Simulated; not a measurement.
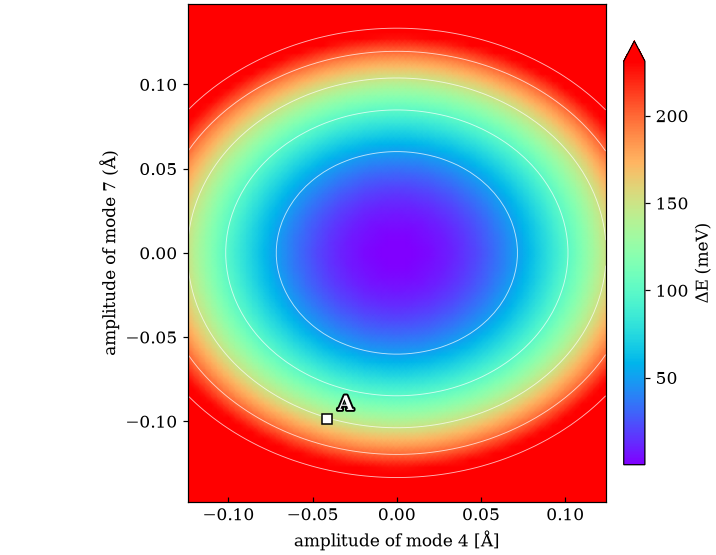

MgO (P6_3/mmc, No. 194; 4 atoms in the cell). The energy is mapped over two normal modes frozen in (zone-centre modes of the 4-atom cell of this scan). Coordinates scanned: (1) amplitude of mode 4 (285 cm⁻¹), largest displacement; (2) amplitude of mode 7 (392 cm⁻¹), largest displacement. Nothing is relaxed (the cell and all other modes fixed). The grid has 7 × 7 points; 16 points were computed and 33 follow by symmetry. Points are written as (first, second). All energies are given in meV per cell relative to the lowest grid point. Method: DFT PBE, scalar-relativistic, plane waves, PAW. Settings: cutoff 520 eV, k-mesh 9×9×6 in the order of the run's cell vectors, gaussian smearing 0.05 eV, no spin polarisation.

In the figure: a smooth colour map with a few white contour lines, one colour for all values above the top of the scale, the point A. Between grid points the surface is interpolated.

Is A at rest? If not, where is it pushed?

Answer. A, at (−0.041 Å, −0.099 Å), is not a stationary point. The computed force is 810 meV for each Å towards larger values of the first coordinate and 2800 meV for each Å towards larger values of the second coordinate.

PAW datasets: the set soft_1.

Timing: the run behind this (4 atoms in its input) took 6 min (wall time) on one thread of Arm Neoverse N1. The command was `dft run input.yaml --threads 1 --pin off --max-ram 2048MiB --backend cpu --events-out ev --progress --plain --runs-dir out`. The host was shared, and the program was a development build.
